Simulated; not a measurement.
**Run report: In11Ga4ReN16, single-point calculation (part 1 of 2)**

The run: single-point calculation of In11Ga4ReN16 (defect cell, 32 atoms in the cell). Method and program: DFT PBE, scalar-relativistic, plane waves, PAW, spin-polarised.

The structure derives from a Materials Project entry.

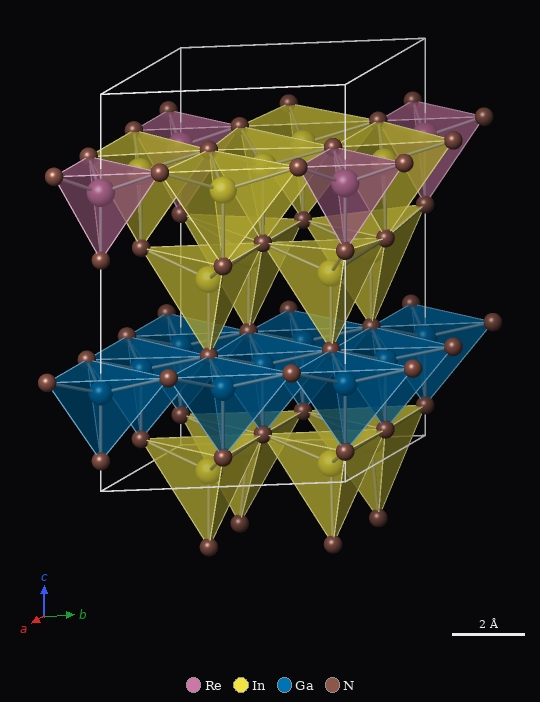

Fig. 1: The input geometry (polyhedral view of the cell of the calculation, seen slightly off an axis; polyhedra are completed across the faces of the cell).

**Key numbers**

| quantity | value |
| --- | --- |
| outcome | converged |
| electrons treated | 290 |
| free energy | −93717.9768 eV |
| Fermi energy | 10.901 eV |
| gap on the k-point mesh | none (metallic) |
| net moment of the cell | 0.13 μB |
| integrated absolute moment | 0.15 μB |
| largest force (length of the vector) | 0.038 eV/Å |
| hardware | 4 threads of Arm Neoverse N1, 98 GiB of memory available, shared host |
| wall time | 4.6 min (CPU time 18 min) |
| peak memory | 2.1 GiB |

**Remarks**

Notes on the run: the structure was made exactly symmetric. Spin–orbit coupling is left out, which matters for Re. The k-point mesh is coarse for a cell of this size, so the results may not be converged.

**The input**
```yaml
crystal:
  lattice:
    - [6.98576, 0.0, 0.0]
    - [-3.49288, 6.049846, 0.0]
    - [0.0, 0.0, 11.354861]
  atoms:
    - { symbol: Re, position: [-8.15676e-05, 0.0001055861, 0.7520950017], spin: 0.2 }
    - { symbol: In, position: [0.0037966726, 0.5020433644, 0.7470107535] }
    - { symbol: In, position: [0.4979744405, -0.0037803003, 0.7470096622] }
    - { symbol: In, position: [0.4979810575, 0.5020391435, 0.747007449] }
    - { symbol: In, position: [0.1661240668, 0.3325287444, 0.0115977999] }
    - { symbol: In, position: [0.1661231552, 0.8339104458, 0.0115991006] }
    - { symbol: In, position: [0.666588907, 0.3334506216, 0.0042439065] }
    - { symbol: In, position: [0.6675080965, 0.8339119914, 0.0115962335] }
    - { symbol: In, position: [0.1675804679, 0.3354368493, 0.4903638457] }
    - { symbol: In, position: [0.1675838362, 0.8324527716, 0.490365602] }
    - { symbol: In, position: [0.666586253, 0.333446736, 0.4870113373] }
    - { symbol: In, position: [0.6645924736, 0.832452091, 0.4903644683] }
    - { symbol: Ga, position: [-7.87847e-05, 0.0001225846, 0.2476956316] }
    - { symbol: Ga, position: [-0.002331244, 0.4989973663, 0.2470927066] }
    - { symbol: Ga, position: [0.5010558913, 0.0023796252, 0.2470888147] }
    - { symbol: Ga, position: [0.5010565247, 0.4989993753, 0.2470897488] }
    - { symbol: "N", position: [-7.84038e-05, 0.0001183994, 0.0764873274] }
    - { symbol: "N", position: [-0.0007356576, 0.4997907234, 0.0736539285] }
    - { symbol: "N", position: [0.5002468886, 0.0007730899, 0.0736491974] }
    - { symbol: "N", position: [0.5002498206, 0.499789296, 0.0736489501] }
    - { symbol: "N", position: [-8.35105e-05, 0.0001100222, 0.5821041976], spin: 0.2 }
    - { symbol: "N", position: [-0.0014596593, 0.4994253607, 0.5553169423] }
    - { symbol: "N", position: [0.500608664, 0.0014951051, 0.5553190966] }
    - { symbol: "N", position: [0.5006089342, 0.4994237837, 0.5553151766] }
    - { symbol: "N", position: [0.1656870611, 0.331652733, 0.2967207979] }
    - { symbol: "N", position: [0.1656874181, 0.8343620925, 0.2967236264] }
    - { symbol: "N", position: [0.6665905777, 0.3334541664, 0.2933133109] }
    - { symbol: "N", position: [0.6684008343, 0.8343641475, 0.2967212807] }
    - { symbol: "N", position: [0.144252174, 0.2887714249, 0.8125473174], spin: 0.2 }
    - { symbol: "N", position: [0.1442440784, 0.8557688489, 0.812551503], spin: 0.2 }
    - { symbol: "N", position: [0.6665822742, 0.333431451, 0.8127650688] }
    - { symbol: "N", position: [0.7112550436, 0.8557683233, 0.8125520974], spin: 0.2 }
magnetization:
  spin_polarized: true
basis:
  ecutwfc: 420
  fft_grid_basis: typed
kpoints:
  mp_grid: { grid: [3, 3, 1] }
hamiltonian:
  xc: pbe
  pseudopotentials: { kind: paw }
scf:
  occupations: { method: gaussian, width: 0.05 }
output:
  forces: true
  stress: false
  eigenvalues: true
  bader: true
  write_density: true
  volumetric_format: npy
  populations: true
```

Launched with:
```bash
dft run input.yaml --threads 4 --pin off --max-ram 10240MiB --backend cpu --events-out ev --progress --plain --runs-dir out
```

**Output**
```
Warning: the atoms were moved onto the symmetric positions of the space group found under crystal.symmetry.tolerance 1.0e-5 (fractional; no operation is sought that the atoms, as they stand in a round, miss by more than twice it, and no atom is moved by as much as it), and the run uses the moved positions. Before a round's move an operation carried an atom to 8.51e-5 Å from where it should land, the largest such distance. Atom 1 (counting from 0) moved farthest, by 4.25e-5 Å; the longest move in fractions of the cell, of whichever atom, is 0.67 of the tolerance, in 1 round. To run the atoms as typed, lower crystal.symmetry.tolerance until the operations that they miss are no longer found, or set crystal.symmetry.detect: false (a key that needs symmetry detection or time reversal refuses this as the deck is read). The positions used, in the order of the run's atom list: position: [-8.411938593750766e-5, 0.0001055861, 0.7520950017]; position: [0.0037904668640624467, 0.50204125395, 0.74700910125]; position: [0.49797293741406246, -0.0037803003, 0.7470096622]; position: [0.49797696221406246, 0.50204125395, 0.74700910125]; position: [0.16612745976406254, 0.3325287444, 0.0115977999]; position: [0.16612661261406247, 0.8339112186, 0.01159766705]; position: [0.6665883983640625, 0.3334506216, 0.0042439065]; position: [0.6675107811140625, 0.8339112186, 0.01159766705]; position: [0.1675815122140625, 0.3354368493, 0.4903638457]; position: [0.1675848143640625, 0.8324524312999999, 0.49036503515]; position: [0.6665864555640625, 0.333446736, 0.4870113373]; position: [0.6645937920640624, 0.8324524312999999, 0.49036503515]; position: [-7.562013593748974e-5, 0.0001225846, 0.2476956316]; position: [-0.00233110913593748, 0.4989983708, 0.2470912277]; position: [0.5010529001640625, 0.0023796252, 0.2470888147]; position: [0.5010556550640625, 0.4989983708, 0.2470912277]; position: [-7.771273593747843e-5, 0.0001183994, 0.0764873274]; position: [-0.0007350035359374867, 0.4997900097, 0.0736514393]; position: [0.5002496325140625, 0.0007730899, 0.0736491974]; position: [0.5002511883640625, 0.4997900097, 0.0736514393]; position: [-8.190133593750926e-5, 0.0001100222, 0.5821041976]; position: [-0.0014593173359374973, 0.4994245722, 0.55531605945]; position: [0.5006106401140625, 0.0014951051, 0.5553190966]; position: [0.5006100646640624, 0.4994245722, 0.55531605945]; position: [0.1656894540640625, 0.331652733, 0.2967207979]; position: [0.1656884532140625, 0.83436312, 0.29672245355]; position: [0.6665901707640625, 0.3334541664, 0.2933133109]; position: [0.6684008419140625, 0.83436312, 0.29672245355]; position: [0.14424880001406248, 0.2887714249, 0.8125473174]; position: [0.14424176661406246, 0.8557685861, 0.8125518002000001]; position: [0.6665788130640625, 0.333431451, 0.8127650688]; position: [0.7112529946140626, 0.8557685861, 0.8125518002000001];
Warning: at least one further symmetry operation maps every atom of the structure, as the run holds it, onto an atom to within 2.49e-5 (fractional), and is not used: no operation is sought that the atoms, as the run holds them, miss by more than 2.00e-5, twice crystal.symmetry.tolerance (1.0e-5). The run uses 2 unitary operations. The run imposes no operation that its atoms and lattice do not hold. Figures that only the operations left out would make equal are not made equal, and some can differ by far more than the structure misses those operations by: interpolated phonon frequencies and what the tetrahedron methods give by atom among them (crystal.symmetry.tolerance lists what is known). If the more symmetric structure is meant (of a frozen-density pass: in the run whose state it reads), write the positions to more decimals or symmetrise them. If the atoms are displaced on purpose, the operation is rightly left out
Engine: dft, aarch64-unknown-linux-gnu
Pseudopotentials: kind: paw
Pseudopotential: Re, paw, valence charge 15, recommended cutoff 420 eV (normal), Re.paw
Pseudopotential: In, paw, valence charge 13, recommended cutoff 420 eV (normal), In.paw
Pseudopotential: Ga, paw, valence charge 13, recommended cutoff 420 eV (normal), Ga.paw
Pseudopotential: N, paw, valence charge 5, recommended cutoff 420 eV (normal), N.paw
Functional definition: PBE
  parameter kappa = 0.804
  parameter beta = 0.06672455060314922
  exchange = pbe_x(kappa = kappa, mu = beta*pi^2/3)
  correlation = pbe_c(beta = beta)
Crystal: 32 atoms, lattice volume = 479.888 Å³
Basis set: ecut = 420 eV, 9415 PW (Γ), exchange–correlation on 96×96×160 points (8 copies of the dense FFT grid, shifted against one another)
Bands: 178, of which v1, the nominal top of the filled ones, is band 145 counted from 1 (144 counted from 0)
Symmetry: 2 space group operations
Space group: Cm (ITA 8), of the structure as read, at distance tolerance 7.8e-5 Å
Magnetic group: BNS 8.32 (UNI 39), of the structure as read, at distance tolerance 7.8e-5 Å
k-points: 4 of 9 (time reversal used)
Non-local potential: Re, projectors of the file, l = 0: 3, l = 1: 2, l = 2: 2, l = 3: 1
Non-local potential: In, projectors of the file, l = 0: 2, l = 1: 2, l = 2: 2, l = 3: 2
Non-local potential: Ga, projectors of the file, l = 0: 2, l = 1: 2, l = 2: 3, l = 3: 1
Non-local potential: N, projectors of the file, l = 0: 2, l = 1: 2, l = 2: 1
PAW form: soft (Blöchl's): semilocal exchange-correlation on the pseudo side does not see the compensation charge
PAW one-centre angular grid: Re, 590 points (default); XC on 64 Gauss nodes
PAW one-centre angular grid: In, 590 points (default); XC on 64 Gauss nodes
PAW one-centre angular grid: Ga, 590 points (default); XC on 64 Gauss nodes
PAW one-centre angular grid: N, 110 points (default); XC on 64 Gauss nodes
Initial density: superposition of atomic densities (chi_scale 0.1, normalization cell, long waves kept (reshape's long-wave potential 0.25 eV rms))
Starting moments: Σ|m| = 1 μB on 5 of 32 sites
Initial wavefunctions: pseudopotential atomic-orbital guess
Functional: x = pbe(κ = 0.804, μ = 0.2195149727645171), c = pbe(β = 0.06672455060314922)
SCF iter   1: F=—  HF=-93717.452609 eV  |F-HF|=—  |Δ(HF+E_count)|=         —  Δρ=3.90e-2 (↑3.90e-2 ↓3.82e-2)  dr2=3.99e1  dr2_m=7.95e-2  M=0.168 μB ∫|m|=0.191 μB  β_m=0.30  ethr=3.10e-3  ⟨swp⟩=6.2  Hψ=5162  notcnv=0
Mixer restart at iter 1: flushing history
preconditioner: auto → Kerker (q_TF=auto, 2.509 Å⁻¹)  [metal: Δε(μ)=0.012 eV  Ē_g=14.841 eV  σ=0.050 eV  W_gap=0.14  n_scr=134 (ndim 8)  ℏωp=28.5 eV  f_vac=0.000  D(μ)=6.64/eV (n_scr^D=34)]
spin=Collinear: Kerker preconditioning applied to the charge; magnetization (m = ρ↑ − ρ↓) channel mixes plain (no charge-response kernel on spin).
SCF iter   2: F=—  HF=-93714.128769 eV  |F-HF|=—  |Δ(HF+E_count)|=    3.32e0  Δρ=2.27e-2 (↑2.25e-2 ↓2.27e-2)  dr2=1.26e1  dr2_m=4.21e-2  M=0.129 μB ∫|m|=0.149 μB  β_m=0.47  ethr=3.10e-3  ⟨swp⟩=2.0  Hψ=1906  notcnv=0  defer=216
SCF iter   3: F=—  HF=-93716.929355 eV  |F-HF|=—  |Δ(HF+E_count)|=    2.80e0  Δρ=1.10e-2 (↑1.03e-2 ↓1.10e-2)  dr2=2.15e0  dr2_m=4.83e-3  M=0.116 μB ∫|m|=0.128 μB  β_m=0.74  ethr=3.10e-3  ⟨swp⟩=2.0  Hψ=1786  notcnv=0  defer=216
SCF iter   4: F=—  HF=-93717.872735 eV  |F-HF|=—  |Δ(HF+E_count)|=   9.43e-1  Δρ=3.23e-3 (↑3.23e-3 ↓3.15e-3)  dr2=3.98e-1  dr2_m=2.50e-4  M=0.153 μB ∫|m|=0.164 μB  β_m=0.83  ethr=7.41e-4  ⟨swp⟩=3.0  Hψ=2868  notcnv=0  defer=204
SCF iter   5: F=—  HF=-93717.972001 eV  |F-HF|=—  |Δ(HF+E_count)|=   9.93e-2  Δρ=1.64e-3 (↑1.64e-3 ↓1.64e-3)  dr2=1.17e-1  dr2_m=1.01e-5  M=0.153 μB ∫|m|=0.169 μB  β_m=0.84  ethr=1.37e-4  ⟨swp⟩=2.0  Hψ=2450  notcnv=0  defer=204
SCF iter   6: F=—  HF=-93717.987466 eV  |F-HF|=—  |Δ(HF+E_count)|=   1.55e-2  Δρ=9.81e-4 (↑9.81e-4 ↓9.74e-4)  dr2=5.87e-2  dr2_m=1.67e-6  M=0.161 μB ∫|m|=0.177 μB  β_m=0.73  ethr=4.05e-5  ⟨swp⟩=2.0  Hψ=2604  notcnv=0  defer=204
SCF iter   7: F=—  HF=-93717.979255 eV  |F-HF|=—  |Δ(HF+E_count)|=   8.21e-3  Δρ=3.89e-4 (↑3.89e-4 ↓3.84e-4)  dr2=2.26e-2  dr2_m=1.21e-6  M=0.158 μB ∫|m|=0.176 μB  β_m=0.86  ethr=2.02e-5  ⟨swp⟩=2.0  Hψ=2004  notcnv=0  defer=204
SCF iter   8: F=—  HF=-93717.977301 eV  |F-HF|=—  |Δ(HF+E_count)|=   1.95e-3  Δρ=3.24e-4 (↑3.17e-4 ↓3.24e-4)  dr2=5.93e-3  dr2_m=3.77e-6  M=0.152 μB ∫|m|=0.170 μB  β_m=0.79  ethr=7.80e-6  ⟨swp⟩=2.5  Hψ=2106  notcnv=0  defer=204
SCF iter   9: F=—  HF=-93717.976532 eV  |F-HF|=—  |Δ(HF+E_count)|=   7.69e-4  Δρ=1.90e-4 (↑1.79e-4 ↓1.90e-4)  dr2=3.28e-3  dr2_m=1.32e-6  M=0.151 μB ∫|m|=0.169 μB  β_m=0.85  ethr=2.04e-6  ⟨swp⟩=2.0  Hψ=2457  notcnv=0  defer=204
SCF iter  10: F=—  HF=-93717.976416 eV  |F-HF|=—  |Δ(HF+E_count)|=   1.16e-4  Δρ=9.28e-5 (↑9.28e-5 ↓9.00e-5)  dr2=7.73e-4  dr2_m=1.70e-6  M=0.146 μB ∫|m|=0.163 μB  β_m=0.93  ethr=1.13e-6  ⟨swp⟩=2.0  Hψ=1440  notcnv=0  defer=204
SCF iter  11: F=—  HF=-93717.976430 eV  |F-HF|=—  |Δ(HF+E_count)|=   1.38e-5  Δρ=7.37e-5 (↑7.37e-5 ↓6.67e-5)  dr2=1.35e-4  dr2_m=6.90e-7  M=0.141 μB ∫|m|=0.158 μB  β_m=0.93  ethr=2.67e-7  ⟨swp⟩=2.0  Hψ=1766  notcnv=0  defer=204
SCF iter  12: F=—  HF=-93717.976447 eV  |F-HF|=—  |Δ(HF+E_count)|=   1.72e-5  Δρ=4.73e-5 (↑4.73e-5 ↓4.33e-5)  dr2=6.33e-5  dr2_m=5.52e-7  M=0.139 μB ∫|m|=0.155 μB  β_m=0.86  ethr=4.64e-8  ⟨swp⟩=2.0  Hψ=2609  notcnv=0  defer=204
SCF iter  13: F=—  HF=-93717.976760 eV  |F-HF|=—  |Δ(HF+E_count)|=   3.13e-4  Δρ=2.05e-5 (↑1.68e-5 ↓2.05e-5)  dr2=9.23e-6  dr2_m=2.77e-7  M=0.137 μB ∫|m|=0.153 μB  β_m=0.87  ethr=2.18e-8  ⟨swp⟩=2.2  Hψ=2506  notcnv=0  defer=204
SCF iter  14: F=—  HF=-93717.976762 eV  |F-HF|=—  |Δ(HF+E_count)|=   1.78e-6  Δρ=1.19e-5 (↑8.92e-6 ↓1.19e-5)  dr2=3.04e-6  dr2_m=1.94e-7  M=0.136 μB ∫|m|=0.152 μB  β_m=0.93  ethr=3.18e-9  ⟨swp⟩=2.0  Hψ=2550  notcnv=0  defer=204
SCF iter  15: F=—  HF=-93717.976762 eV  |F-HF|=—  |Δ(HF+E_count)|=   1.63e-7  Δρ=7.13e-6 (↑7.06e-6 ↓7.13e-6)  dr2=1.28e-6  dr2_m=1.01e-7  M=0.135 μB ∫|m|=0.151 μB  β_m=0.96  ethr=1.05e-9  ⟨swp⟩=2.0  Hψ=2574  notcnv=0  defer=204
SCF iter  16: F=—  HF=-93717.976762 eV  |F-HF|=—  |Δ(HF+E_count)|=   4.99e-9  Δρ=5.10e-6 (↑5.10e-6 ↓3.54e-6)  dr2=3.43e-7  dr2_m=4.34e-8  M=0.134 μB ∫|m|=0.149 μB  β_m=0.97  ethr=4.41e-10  ⟨swp⟩=2.0  Hψ=2546  notcnv=0  defer=204
SCF iter  17: F=—  HF=-93717.976762 eV  |F-HF|=—  |Δ(HF+E_count)|=   5.57e-8  Δρ=3.20e-6 (↑3.20e-6 ↓3.02e-6)  dr2=1.85e-7  dr2_m=1.82e-8  M=0.133 μB ∫|m|=0.149 μB  β_m=0.85  ethr=1.18e-10  ⟨swp⟩=2.0  Hψ=2582  notcnv=0  defer=204
SCF iter  18: F=—  HF=-93717.976762 eV  |F-HF|=—  |Δ(HF+E_count)|=   3.42e-8  Δρ=1.86e-6 (↑1.63e-6 ↓1.86e-6)  dr2=5.63e-8  dr2_m=8.14e-9  M=0.133 μB ∫|m|=0.148 μB  β_m=0.90  ethr=6.39e-11  ⟨swp⟩=2.0  Hψ=2563  notcnv=0  defer=204
SCF iter  19: F=—  HF=-93717.976762 eV  |F-HF|=—  |Δ(HF+E_count)|=   1.36e-8  Δρ=1.37e-6 (↑1.30e-6 ↓1.37e-6)  dr2=3.30e-8  dr2_m=3.47e-9  M=0.133 μB ∫|m|=0.148 μB  β_m=0.88  ethr=1.94e-11  ⟨swp⟩=2.0  Hψ=2582  notcnv=0  defer=204
SCF iter  20: F=—  HF=-93717.976762 eV  |F-HF|=—  |Δ(HF+E_count)|=   1.88e-9  Δρ=9.16e-7 (↑6.88e-7 ↓9.16e-7)  dr2=1.71e-8  dr2_m=1.29e-9  M=0.132 μB ∫|m|=0.148 μB  β_m=0.94  ethr=1.14e-11  ⟨swp⟩=2.0  Hψ=2574  notcnv=0  defer=204
SCF iter  21: F=-93717.976762 eV  HF=-93717.976762 eV  |F-HF|=7.10e-9  |Δ(HF+E_count)|=   1.35e-9  Δρ=5.81e-7 (↑5.81e-7 ↓4.88e-7)  dr2=9.27e-9  dr2_m=1.59e-10  M=0.132 μB ∫|m|=0.148 μB  ethr=5.89e-12  ⟨swp⟩=9.6  Hψ=6724  notcnv=0
SCF 1 converged in 21 iterations: F = -93717.976762 eV  dr2 = 9.27e-9
  greatest PAW one-centre occupation: 1.000 electrons in one spin orbital (limit 2), on the Re atom at site 0 (counted from 0), in its partial waves of l = 0
```

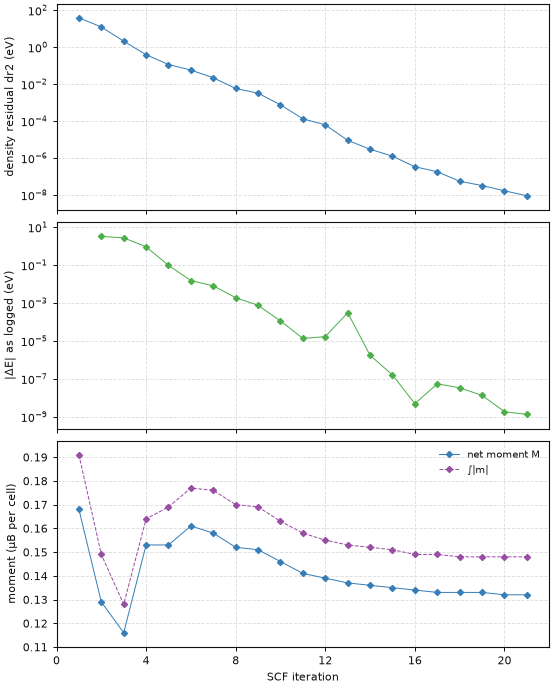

Fig. 2: Convergence of the self-consistent field: density residual dr2, size of the energy change and magnetic moment against the SCF iteration. The residual falls at every step. The net moment stays at 0.1 μB per cell.

```
SCF converged after 21 iterations
Magnetization: 0.1324 μB (145.0662 up, 144.9338 down)
Absolute magnetization: 0.1479 μB (∫|ρ↑−ρ↓|, with the PAW one-centre terms)
Spin contamination: 0.0003 ħ² per cell (⟨S²⟩ above its minimum at these occupations)
Per-site moments (μB) at R_I (Å): [(0.04048975508779048, 0.7740328691143732), (0.001631551574169302, 0.8961230201905179), (0.0016327762230491291, 0.8961223823467551), (0.0016315515741693062, 0.8961230201905181), (0.00043222589797908064, 0.883031736350614), (0.0004319820719000812, 0.8830260393229837), (-7.49232763070977e-5, 0.8915949762226766), (0.0004319820719000592, 0.8830260393229837), (0.0003406229617697738, 0.8850558186281253), (0.0003402726821240786, 0.8850524020136347), (3.5838933238132875e-5, 0.888043376800019), (0.00034027268212410066, 0.8850524020136347), (2.429560110528058e-6, 0.801919179765661), (5.4969293480179424e-5, 0.8123809494938332), (5.49430314504708e-5, 0.8123802759168152), (5.496929348007992e-5, 0.8123809494938332), (0.00026855847681281266, 0.801919179765661), (9.092511731842966e-5, 0.8123809494938332), (9.086818269586001e-5, 0.8123802759168152), (9.092511731851024e-5, 0.8123809494938332), (0.0042025899032905965, 0.7962165552083762), (0.0015509760299539837, 0.8850524020136347), (0.0015507001610090398, 0.8850524806050927), (0.0015509760299540639, 0.8850524020136347), (-7.271538061906382e-5, 0.8586288138674057), (-7.325009878617295e-5, 0.8586149549160679), (-0.00023882077589204505, 0.8541141008799386), (-7.325009878618545e-5, 0.8586149549160684), (0.00028190248238513016, 0.7740328691143732), (0.00028196431468338216, 0.7740336612088178), (0.008709408166969303, 0.8961223823467551), (0.00028196431468331223, 0.7740336612088173)]
Free energy (F): -93717.976762 eV
Harris-Foulkes:  -93717.976762 eV  (|F-HF|=7.10e-9)
Internal energy: -93717.969896 eV  (E = F + TS)
E sigma→0 (E₀):  -93717.973329 eV
Entropy (-TS):   -0.006866 eV (-0.215 meV/atom)
Fermi energy:    10.901077 eV
--- Per-component energies (eV) ---
  E_band       = -421.239757
  E_kinetic    = 5740.198292
  E_local      = -24040.188415  (includes V_loc(G=0)·N_el)
  E_nonlocal   = 6556.515887
  E_hartree    = 9823.645423
  E_xc         = -3989.427887
  E_vxc        = -2825.911498  (∫ρ·V_xc dr)
  E_paw        = -64396.396556  (= ΣΔE_a)
  E_vpaw       = -5499.148131  (= ΣTr[D̂ρ^β])
  E_aug_tail   = 0.001190  (compensation charges beyond the density's cutoff)
  E_ewald      = -23412.317830
  E_smearing   = -0.006866  (= −TS)
  E_closure    = -0.000000  (closes the sum)
  Σ components = -93717.976762   (vs F -93717.976762, Δ=0.00e0)
```
